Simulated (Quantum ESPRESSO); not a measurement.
# Band structures of LiH and NaH

LiH and NaH in one structure type (Fm3̄m), both calculated in Quantum ESPRESSO with the PBE functional. They differ in one element alone, Li and Na, which stand in one column of the periodic table. Each panel has its zero at its own valence-band top.

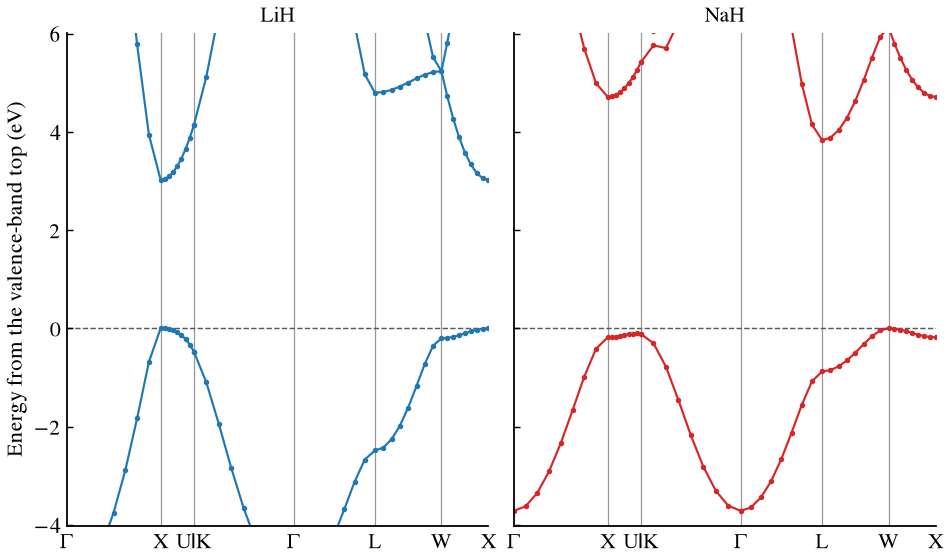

| compound | a (Å) | gap on the path (eV) | kind | valence top | conduction bottom |
| --- | --- | --- | --- | --- | --- |
| LiH | 4.07 | 3.02 | direct | X | X |
| NaH | 4.77 | 3.83 | indirect | W | L |

From LiH to NaH the gap rises, from 3.02 to 3.83 eV. LiH is direct and NaH is indirect.

Measured cost of this study's runs, whether or not they are used above (Quantum ESPRESSO's pw.x, PBE, 2 atoms), on shared hosts:

| run | formula | k-mesh | cutoff | hardware | wall time |
| --- | --- | --- | --- | --- | --- |
| SCF | LiH | 8×8×8 | 66 Ry | 4 MPI ranks of Arm Neoverse V2 | 1.2 s |
| bands at fixed density | LiH | – | 66 Ry | 4 MPI ranks of Arm Neoverse V2 | 1.1 s |
| SCF | NaH | 8×8×8 | 76 Ry | 4 MPI ranks of Arm Neoverse V1 | 3.1 s |
| bands at fixed density | NaH | – | 76 Ry | 4 MPI ranks of Arm Neoverse V1 | 2 s |

Each time is that of one step. Some steps read the files of earlier runs, which need not all be listed here.

[This study's Quantum ESPRESSO runs used version 7.5.]
